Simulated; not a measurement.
# A sum rule for ZnS

ZnS in the cubic space group F4̄3m, with a = 5.404 Å. The run used PBEsol, from independent transitions between the bands, on a mesh of 12 × 12 × 12 k-points with the bands interpolated in between, with Gaussian lines of 0.17 eV full width.

By the Kramers–Kronig relation, ε₂ at all energies fixes ε₁ at zero, which with the ions held still is ε∞.

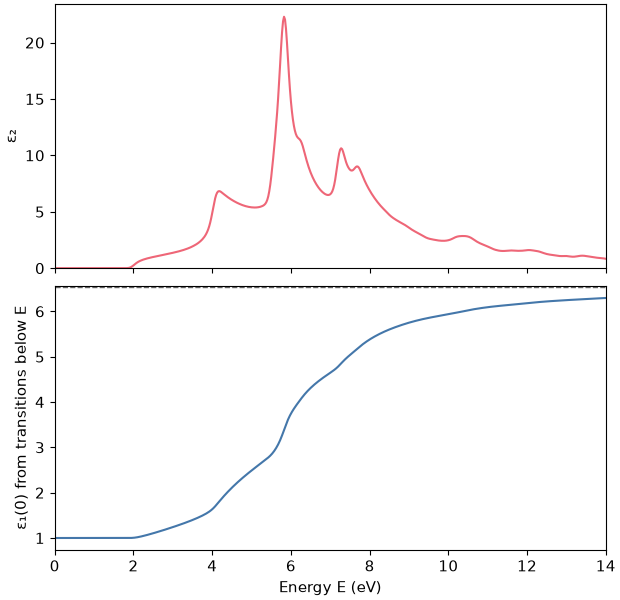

The lower curve adds up the transitions by ε₁(0) = 1 + (2/π) ∫ ε₂(E)/E dE, from zero to the energy on the axis. The dashed line marks where the run's own curve of ε₁ starts, 6.53. Half of what exceeds 1 is reached at 6.0 eV; transitions above 8 eV add 1.15. The integral ends at 6.30, so a small part comes from transitions beyond the plot. Weighted with E instead of 1/E, the same integral counts electrons: up to 14 eV it comes to 6.7 electrons for each ZnS.

Local fields, left out here, as a rule lower ε∞. Excitons are missing, so measured absorption is stronger near its onset. PBEsol as a rule gives too small a gap, and with it too large a dielectric constant.

Unless a measurement is named, the values are calculated.

The run (SCF, optical response and bands, PBEsol, ZnS, 2 atoms, k-mesh 7×7×7, cutoff 420 eV, dense mesh 12×12×12) took 8 s on 4 threads of Arm Neoverse V1, shared host.
